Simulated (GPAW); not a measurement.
# CaF2 (Fm-3m): refractive index against wavelength

The refractive index of CaF2 (Fm-3m) below the direct gap (7.15 eV on the mesh) is read from one computed spectrum, n = √(Re ε).

Cell: a, b, c = 3.862, 3.862, 3.862 Å (primitive vectors), 3 atoms.

Method: GPAW 26.7.0, LDA, RPA, k-mesh 10×10×10, local fields up to 50 eV, Lorentzian half width 0.15 eV.

Launch of the response step: `OMP_NUM_THREADS=1 python df.py`. The run took 43 s, its band step included, on 1 thread of Arm Neoverse V1, with other jobs on the host.

```
wavelength (nm)  photon energy E (eV)       n
            532                 2.331  1.5119
            450                 2.755  1.5184
            405                 3.061  1.5239
            365                 3.397  1.5309
            308                 4.025  1.5470
            266                 4.661  1.5683
            248                 4.999       ?
```

In the single-oscillator model n² − 1 = E₀E_d/(E₀² − E²), so 1/(n² − 1) = E₀/E_d − E²/(E₀E_d) is linear in E².

Working, on the rows shown:

| x = E² (eV²) | y = 1/(n² − 1) |
| --- | --- |
| 5.43137 | 0.777701 |
| 7.59115 | 0.765967 |
| 9.37179 | 0.756275 |
| 11.5384 | 0.744239 |
| 16.2043 | 0.717767 |
| 21.7255 | 0.685136 |

Means: x̄ = 11.977, ȳ = 0.74118. Σ(x − x̄)(y − ȳ) = -1.034, Σ(x − x̄)² = 182. Slope = -1.034 / 182 = -0.005681; intercept = ȳ − slope · x̄ = 0.80922. Turned back into n, the line misses the rows shown by at most 0.00045.

Q: Fill in the last column of the withheld row.

A: At x = 24.994 the line gives y = 0.66723, that is 1.5807. The run gave 1.5822, so the extrapolation is off by 0.0015, 2 % of the range in the table.

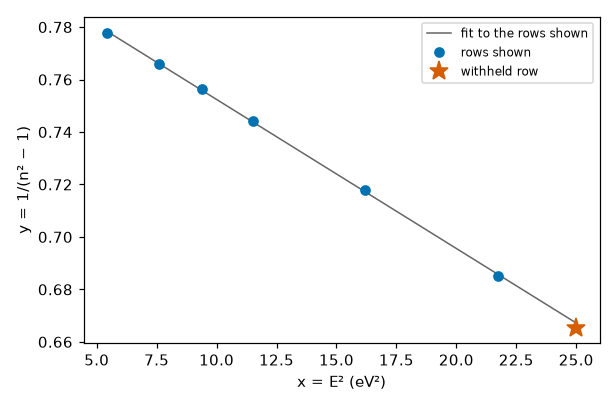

Refitted with all rows, the slope is -0.005751 and the intercept 0.8099. These give E₀ = √(intercept/−slope) = 11.87 eV and E_d = E₀/intercept = 14.7 eV; E₀ is 1.7 times the direct gap. The electronic limit at long wavelengths, without lattice vibrations, is n = √(1 + 1/intercept) = 1.495. Excitons are left out; LDA gaps are as a rule too small. The values come from a sum over the points of one k-mesh and carry its error, which grows as the direct gap shrinks. This version of GPAW has incomplete matrix elements in the optical limit, which can lower ε − 1 by up to a tenth where first-row anions or d states rule.

[Logs are printed without paths, hosts, clocks, repeated set-up lines and the standing remarks that a program may print on its own settings, such as how far it seeks lower states.]
